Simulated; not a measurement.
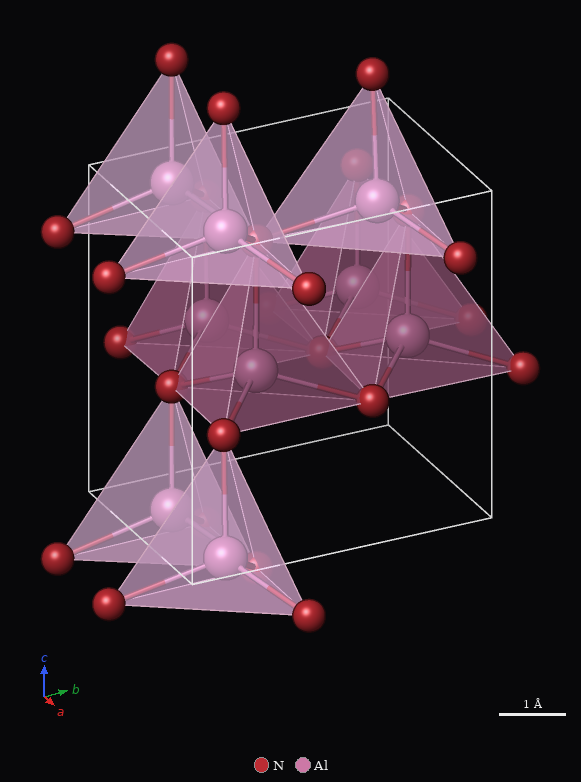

**Figure 1.** The structure as given in the input (polyhedral view of the cell of the calculation, seen slightly off an axis; polyhedra are completed across the faces of the cell).

# Nudged elastic band, with input and output: Al7N8 (part 1 of 3)

Al7N8 (defect cell, 15 atoms in the cell), computed with DFT with PBEsol, PAW plane waves, no spin polarisation.

The structure derives from an entry of the Crystallography Open Database.

Input
```yaml
crystal:
  lattice:
    - [6.3768608, 0.0, 0.0]
    - [-3.1884304, 5.5225156, 0.0]
    - [0.0, 0.0, 5.11730909]
  atoms:
    - { symbol: "N", position: [0.33046293, 0.16228579, 0.38228904] }
    - { symbol: "N", position: [0.16828672, 0.33188368, 0.88422016] }
    - { symbol: Al, position: [0.33124691, 0.16334074, 0.00580986] }
    - { symbol: Al, position: [0.16711923, 0.33598505, 0.50272119] }
    - { symbol: "N", position: [0.33086135, 0.664482, 0.38495401] }
    - { symbol: "N", position: [0.17244589, 0.83638214, 0.87695287] }
    - { symbol: Al, position: [0.16925618, 0.83755237, 0.50414554] }
    - { symbol: "N", position: [0.83519859, 0.16175327, 0.37708703] }
    - { symbol: "N", position: [0.65798545, 0.33285128, 0.88609055] }
    - { symbol: Al, position: [0.83562396, 0.16747635, 0.00026774] }
    - { symbol: Al, position: [0.66162284, 0.32836482, 0.49168672] }
    - { symbol: "N", position: [0.8300388, 0.6604447, 0.37830855] }
    - { symbol: "N", position: [0.66724967, 0.83651078, 0.87869207] }
    - { symbol: Al, position: [0.84023966, 0.67239298, -0.00856233] }
    - { symbol: Al, position: [0.66607807, 0.83335243, 0.4964887] }
kpoints:
  mp_grid: { grid: [3, 3, 3] }
magnetization:
  spin_polarized: false
scf:
  occupations: { method: fermi_dirac, width: 0.05 }
hamiltonian:
  pseudopotentials: { kind: paw }
  xc: pbesol
basis:
  ecutwfc: 420
neb:
  images: 5
  relax_end_points: true
  climbing: true
  f_tol: 0.05
  max_iterations: 40
  order_check: false
  final_atoms:
    - { symbol: "N", position: [0.33046293, 0.16228579, 0.38228904] }
    - { symbol: "N", position: [0.16828672, 0.33188368, 0.88422016] }
    - { symbol: Al, position: [0.33124691, 0.16334074, 0.00580986] }
    - { symbol: Al, position: [0.16711923, 0.33598505, 0.50272119] }
    - { symbol: "N", position: [0.33086135, 0.664482, 0.38495401] }
    - { symbol: "N", position: [0.17244589, 0.83638214, 0.87695287] }
    - { symbol: Al, position: [0.16925618, 0.83755237, 0.50414554] }
    - { symbol: "N", position: [0.83519859, 0.16175327, 0.37708703] }
    - { symbol: "N", position: [0.65798545, 0.33285128, 0.88609055] }
    - { symbol: Al, position: [0.83562396, 0.16747635, 0.00026774] }
    - { symbol: Al, position: [0.66162284, 0.32836482, 0.49168672] }
    - { symbol: "N", position: [0.8300388, 0.6604447, 0.37830855] }
    - { symbol: "N", position: [0.66724967, 0.83651078, 0.87869207] }
    - { symbol: Al, position: [0.84023966, 0.67239298, -0.00856233] }
    - { symbol: Al, position: [0.33672023, 0.66378122, -0.00134803] }
```

Hardware: 4 threads of Arm Neoverse V2, 24 GiB of memory available, shared host.

Launched with:
```bash
dft run input.yaml --threads 4 --pin off --max-ram 8192MiB --backend cpu --events-out ev --progress --plain --runs-dir out
```

What the program printed
```
Warning: neb: disabling space-group detection — the band's intermediate images generally break the endpoint symmetry, so no spatial operation reduces the k-mesh or symmetrises the density, except that a semilocal band can use its path's symmetry ahead of convergence; time reversal is kept, so that k and −k are solved as one point where they differ and the mesh holds both, and exact exchange and, on two spinor components, a DFT+U term hold to it where the run has them: on two components no moment then forms, and a state that bears one, which a typed moment (crystal.atoms[].spin; refused beside efield: under a hybrid functional) reaches, can lie lower, under hf by electronvolts; crystal.symmetry.detect: false (a key that needs symmetry detection or time reversal refuses this as the deck is read) with time_reversal: false beside it drops time reversal too
Engine: dft, aarch64-unknown-linux-gnu
Pseudopotentials: kind: paw
Pseudopotential: N, paw, valence charge 5, recommended cutoff 420 eV (normal), N.paw
Pseudopotential: Al, paw, valence charge 3, recommended cutoff 420 eV (normal), Al.paw
Functional definition: PBEsol
  exchange = pbesol_x
  correlation = pbesol_c
parallel-image band execution: 4 concurrent image workers
NEB image 0
Crystal: 15 atoms, lattice volume = 180.213 Å³
Basis set: ecut = 420 eV, 3533 PW (Γ), exchange–correlation on 90×90×72 points (8 copies of the dense FFT grid, shifted against one another)
Bands: 46, of which v1, the nominal top of the filled ones, is band 31 counted from 1 (30 counted from 0)
Symmetry: 1 space group operations
k-points: 14 of 27 (time reversal used)
Non-local potential: N, projectors of the file, l = 0: 2, l = 1: 2, l = 2: 1
Non-local potential: Al, projectors of the file, l = 0: 2, l = 1: 2, l = 2: 1
PAW form: soft (Blöchl's): semilocal exchange-correlation on the pseudo side does not see the compensation charge
PAW frozen core: N, regenerated for the run's functional, and the local potential with it (the file was generated under x = pbe(κ = 0.804, μ = 0.2195149727645171), c = pbe(β = 0.06672455060314922))
PAW frozen core: Al, regenerated for the run's functional, and the local potential with it (the file was generated under x = pbe(κ = 0.804, μ = 0.2195149727645171), c = pbe(β = 0.06672455060314922))
PAW one-centre angular grid: N, 110 points (default); XC on 64 Gauss nodes
PAW one-centre angular grid: Al, 110 points (default); XC on 64 Gauss nodes
Initial density: superposition of atomic densities (neutral atoms: chi_scale 0, normalization atom), corrected by the library's trained network
Initial wavefunctions: pseudopotential atomic-orbital guess
Functional: x = pbesol(κ = 0.804, μ = 0.12345679012345678), c = pbesol(β = 0.046)
SCF iter   1: F=—  HF=-6712.249698 eV  |F-HF|=—  |Δ(HF+E_count)|=         —  Δρ=1.06e-2  dr2=2.50e-1  ethr=1.77e-3  ⟨swp⟩=5.6  Hψ=2872  notcnv=0  defer=85
preconditioner: auto → Kerker (q_TF=auto, 2.278 Å⁻¹)  [metal: Δε(μ)=0.072 eV  Ē_g=11.821 eV  σ=0.050 eV  W_gap=0.33  n_scr=32 (ndim 8)  ℏωp=21.6 eV  f_vac=0.000  D(μ)=9.27/eV (n_scr^D=82)]
SCF iter   2: F=—  HF=-6712.203027 eV  |F-HF|=—  |Δ(HF+E_count)|=   4.67e-2  Δρ=4.01e-3  dr2=5.15e-2  ethr=4.10e-4  ⟨swp⟩=2.0  Hψ=803  notcnv=0  defer=101
SCF iter   3: F=—  HF=-6712.192593 eV  |F-HF|=—  |Δ(HF+E_count)|=   1.04e-2  Δρ=1.21e-3  dr2=6.85e-3  ethr=8.44e-5  ⟨swp⟩=2.7  Hψ=962  notcnv=0  defer=101
SCF iter   4: F=—  HF=-6712.190996 eV  |F-HF|=—  |Δ(HF+E_count)|=   1.60e-3  Δρ=7.12e-4  dr2=1.55e-3  ethr=1.12e-5  ⟨swp⟩=1.3  Hψ=652  notcnv=0  defer=101
SCF iter   5: F=—  HF=-6712.190598 eV  |F-HF|=—  |Δ(HF+E_count)|=   3.98e-4  Δρ=1.96e-4  dr2=1.20e-4  ethr=2.54e-6  ⟨swp⟩=2.2  Hψ=877  notcnv=0  defer=101
SCF iter   6: F=—  HF=-6712.190582 eV  |F-HF|=—  |Δ(HF+E_count)|=   1.64e-5  Δρ=1.02e-4  dr2=1.94e-5  ethr=1.97e-7  ⟨swp⟩=2.9  Hψ=976  notcnv=0  defer=101
SCF iter   7: F=—  HF=-6712.190266 eV  |F-HF|=—  |Δ(HF+E_count)|=   3.16e-4  Δρ=3.54e-5  dr2=2.82e-6  ethr=3.19e-8  ⟨swp⟩=2.0  Hψ=866  notcnv=0  defer=101
SCF iter   8: F=—  HF=-6712.190265 eV  |F-HF|=—  |Δ(HF+E_count)|=   4.17e-8  Δρ=1.51e-5  dr2=5.81e-7  ethr=4.62e-9  ⟨swp⟩=1.0  Hψ=543  notcnv=0  defer=101
SCF iter   9: F=-6712.190265 eV  HF=-6712.190265 eV  |F-HF|=2.41e-8  |Δ(HF+E_count)|=   8.19e-8  Δρ=3.49e-6  dr2=4.93e-8  ethr=1.64e-10  ⟨swp⟩=2.9  Hψ=2084  notcnv=0
SCF 1 converged in 9 iterations: F = -6712.190265 eV  dr2 = 4.93e-8
  greatest PAW one-centre occupation: 0.801 electrons in one spin orbital (limit 2), on the N atom at site 12 (counted from 0), in its partial waves of l = 0
NSCF: frozen V_eff on 14 k-points
NEB image 6
SCF iter   1: F=—  HF=-6712.293537 eV  |F-HF|=—  |Δ(HF+E_count)|=         —  Δρ=1.02e-2  dr2=2.15e-1  ethr=1.77e-3  ⟨swp⟩=5.6  Hψ=2865  notcnv=0  defer=83
preconditioner: auto → Kerker (q_TF=auto, 2.278 Å⁻¹)  [metal: Δε(μ)=0.041 eV  Ē_g=11.814 eV  σ=0.050 eV  W_gap=0.20  n_scr=32 (ndim 8)  ℏωp=21.6 eV  f_vac=0.000  D(μ)=9.14/eV (n_scr^D=82)]
SCF iter   2: F=—  HF=-6712.249459 eV  |F-HF|=—  |Δ(HF+E_count)|=   4.41e-2  Δρ=3.95e-3  dr2=4.72e-2  ethr=3.52e-4  ⟨swp⟩=2.0  Hψ=820  notcnv=0  defer=100
SCF iter   3: F=—  HF=-6712.239455 eV  |F-HF|=—  |Δ(HF+E_count)|=   1.00e-2  Δρ=1.11e-3  dr2=5.81e-3  ethr=7.73e-5  ⟨swp⟩=2.7  Hψ=944  notcnv=0  defer=100
SCF iter   4: F=—  HF=-6712.237944 eV  |F-HF|=—  |Δ(HF+E_count)|=   1.51e-3  Δρ=7.23e-4  dr2=1.28e-3  ethr=9.53e-6  ⟨swp⟩=2.0  Hψ=871  notcnv=0  defer=100
SCF iter   5: F=—  HF=-6712.237653 eV  |F-HF|=—  |Δ(HF+E_count)|=   2.91e-4  Δρ=2.10e-4  dr2=1.35e-4  ethr=2.10e-6  ⟨swp⟩=2.0  Hψ=857  notcnv=0  defer=100
SCF iter   6: F=—  HF=-6712.237634 eV  |F-HF|=—  |Δ(HF+E_count)|=   1.94e-5  Δρ=1.19e-4  dr2=2.50e-5  ethr=2.21e-7  ⟨swp⟩=2.1  Hψ=864  notcnv=0  defer=100
SCF iter   7: F=—  HF=-6712.237272 eV  |F-HF|=—  |Δ(HF+E_count)|=   3.61e-4  Δρ=2.99e-5  dr2=2.41e-6  ethr=4.10e-8  ⟨swp⟩=2.1  Hψ=903  notcnv=0  defer=100
SCF iter   8: F=—  HF=-6712.237272 eV  |F-HF|=—  |Δ(HF+E_count)|=   8.04e-8  Δρ=1.59e-5  dr2=6.43e-7  ethr=3.95e-9  ⟨swp⟩=2.1  Hψ=797  notcnv=0  defer=100
SCF iter   9: F=-6712.237272 eV  HF=-6712.237272 eV  |F-HF|=4.33e-8  |Δ(HF+E_count)|=   8.91e-8  Δρ=4.54e-6  dr2=7.58e-8  ethr=1.64e-10  ⟨swp⟩=3.0  Hψ=2066  notcnv=0
SCF 2 converged in 9 iterations: F = -6712.237272 eV  dr2 = 7.58e-8
[... from here on the iterations of each SCF are left out, up to the last one ...]
NSCF: frozen V_eff on 14 k-points
NEB end point (image 0): max|allowed force component| = 1.803e0 eV/Å (the criterion of neb.relax_end_points is 1.000e-2)
NEB end point (image 6): max|allowed force component| = 2.024e0 eV/Å (the criterion of neb.relax_end_points is 1.000e-2)
NEB image 0, for its relaxation
Initial density: handed on by an earlier stage of this run
Initial wavefunctions: those handed on with the density
preconditioner: auto → Kerker (q_TF=auto, 2.278 Å⁻¹)  [metal: Δε(μ)=0.051 eV  Ē_g=11.813 eV  σ=0.050 eV  W_gap=0.25  n_scr=32 (ndim 8)  ℏωp=21.6 eV  f_vac=0.000  D(μ)=10.08/eV (n_scr^D=94)]
SCF 3 converged in 6 iterations: F = -6712.190265 eV  dr2 = 1.25e-10
NEB image 0, for its relaxation
preconditioner: auto → Kerker (q_TF=auto, 2.278 Å⁻¹)  [metal: Δε(μ)=0.104 eV  Ē_g=12.071 eV  σ=0.050 eV  W_gap=0.47  n_scr=32 (ndim 8)  ℏωp=21.6 eV  f_vac=0.000  D(μ)=4.04/eV (n_scr^D=26)]
SCF 4 converged in 10 iterations: F = -6713.346233 eV  dr2 = 2.21e-8
NEB image 0, for its relaxation
preconditioner: auto → Kerker (q_TF=auto, 2.278 Å⁻¹)  [metal: Δε(μ)=0.087 eV  Ē_g=12.139 eV  σ=0.050 eV  W_gap=0.38  n_scr=32 (ndim 8)  ℏωp=21.6 eV  f_vac=0.004  D(μ)=3.91/eV (n_scr^D=26)]
SCF 5 converged in 10 iterations: F = -6713.790138 eV  dr2 = 1.49e-8
NEB image 0, for its relaxation
preconditioner: auto → Kerker (q_TF=auto, 2.278 Å⁻¹)  [metal: Δε(μ)=0.146 eV  Ē_g=12.098 eV  σ=0.050 eV  W_gap=0.49  n_scr=32 (ndim 8)  ℏωp=21.6 eV  f_vac=0.005  D(μ)=3.70/eV (n_scr^D=20)]
SCF 6 converged in 8 iterations: F = -6713.799887 eV  dr2 = 1.86e-8
NEB image 0, for its relaxation
preconditioner: auto → Kerker (q_TF=auto, 2.278 Å⁻¹)  [metal: Δε(μ)=0.142 eV  Ē_g=12.094 eV  σ=0.050 eV  W_gap=0.50  n_scr=32 (ndim 8)  ℏωp=21.6 eV  f_vac=0.005  D(μ)=3.80/eV (n_scr^D=20)]
SCF 7 converged in 6 iterations: F = -6713.800762 eV  dr2 = 5.22e-8
NEB image 0, for its relaxation
preconditioner: auto → Kerker (q_TF=auto, 2.278 Å⁻¹)  [metal: Δε(μ)=0.145 eV  Ē_g=12.095 eV  σ=0.050 eV  W_gap=0.50  n_scr=32 (ndim 8)  ℏωp=21.6 eV  f_vac=0.005  D(μ)=3.75/eV (n_scr^D=20)]
SCF 8 converged in 6 iterations: F = -6713.800801 eV  dr2 = 8.99e-9
NEB image 0
preconditioner: auto → Kerker (q_TF=auto, 2.278 Å⁻¹)  [metal: Δε(μ)=0.145 eV  Ē_g=12.094 eV  σ=0.050 eV  W_gap=0.50  n_scr=32 (ndim 8)  ℏωp=21.6 eV  f_vac=0.005  D(μ)=3.76/eV (n_scr^D=20)]
SCF 9 converged in 6 iterations: F = -6713.800801 eV  dr2 = 1.35e-10
NSCF: frozen V_eff on 14 k-points
NEB end point (image 0): relaxed in 46 SCF iterations, 1.610535 eV lower, largest move of an atom 0.377 Å; not tested for a saddle point
NEB image 6, for its relaxation
preconditioner: auto → Kerker (q_TF=auto, 2.278 Å⁻¹)  [metal: Δε(μ)=0.009 eV  Ē_g=11.842 eV  σ=0.050 eV  W_gap=0.04  n_scr=32 (ndim 8)  ℏωp=21.6 eV  f_vac=0.000  D(μ)=9.92/eV (n_scr^D=94)]
SCF 10 converged in 6 iterations: F = -6712.237272 eV  dr2 = 1.13e-10
NEB image 6, for its relaxation
preconditioner: auto → Kerker (q_TF=auto, 2.278 Å⁻¹)  [metal: Δε(μ)=0.105 eV  Ē_g=12.063 eV  σ=0.050 eV  W_gap=0.47  n_scr=32 (ndim 8)  ℏωp=21.6 eV  f_vac=0.000  D(μ)=3.89/eV (n_scr^D=26)]
SCF 11 converged in 9 iterations: F = -6713.333919 eV  dr2 = 9.90e-8
NEB image 6, for its relaxation
preconditioner: auto → Kerker (q_TF=auto, 2.278 Å⁻¹)  [metal: Δε(μ)=0.085 eV  Ē_g=12.141 eV  σ=0.050 eV  W_gap=0.36  n_scr=32 (ndim 8)  ℏωp=21.6 eV  f_vac=0.004  D(μ)=3.74/eV (n_scr^D=20)]
SCF 12 converged in 10 iterations: F = -6713.790403 eV  dr2 = 1.06e-8
NEB image 6, for its relaxation
preconditioner: auto → Kerker (q_TF=auto, 2.278 Å⁻¹)  [metal: Δε(μ)=0.139 eV  Ē_g=12.099 eV  σ=0.050 eV  W_gap=0.48  n_scr=32 (ndim 8)  ℏωp=21.6 eV  f_vac=0.005  D(μ)=3.73/eV (n_scr^D=20)]
SCF 13 converged in 7 iterations: F = -6713.800044 eV  dr2 = 3.12e-8
NEB image 6, for its relaxation
preconditioner: auto → Kerker (q_TF=auto, 2.278 Å⁻¹)  [metal: Δε(μ)=0.139 eV  Ē_g=12.095 eV  σ=0.050 eV  W_gap=0.49  n_scr=32 (ndim 8)  ℏωp=21.6 eV  f_vac=0.005  D(μ)=3.78/eV (n_scr^D=20)]
SCF 14 converged in 6 iterations: F = -6713.800790 eV  dr2 = 6.13e-8
NEB image 6
preconditioner: auto → Kerker (q_TF=auto, 2.278 Å⁻¹)  [metal: Δε(μ)=0.144 eV  Ē_g=12.094 eV  σ=0.050 eV  W_gap=0.50  n_scr=32 (ndim 8)  ℏωp=21.6 eV  f_vac=0.005  D(μ)=3.75/eV (n_scr^D=20)]
SCF 15 converged in 6 iterations: F = -6713.800790 eV  dr2 = 1.14e-10
NSCF: frozen V_eff on 14 k-points
NEB end point (image 6): relaxed in 38 SCF iterations, 1.563518 eV lower, largest move of an atom 0.410 Å; not tested for a saddle point
```
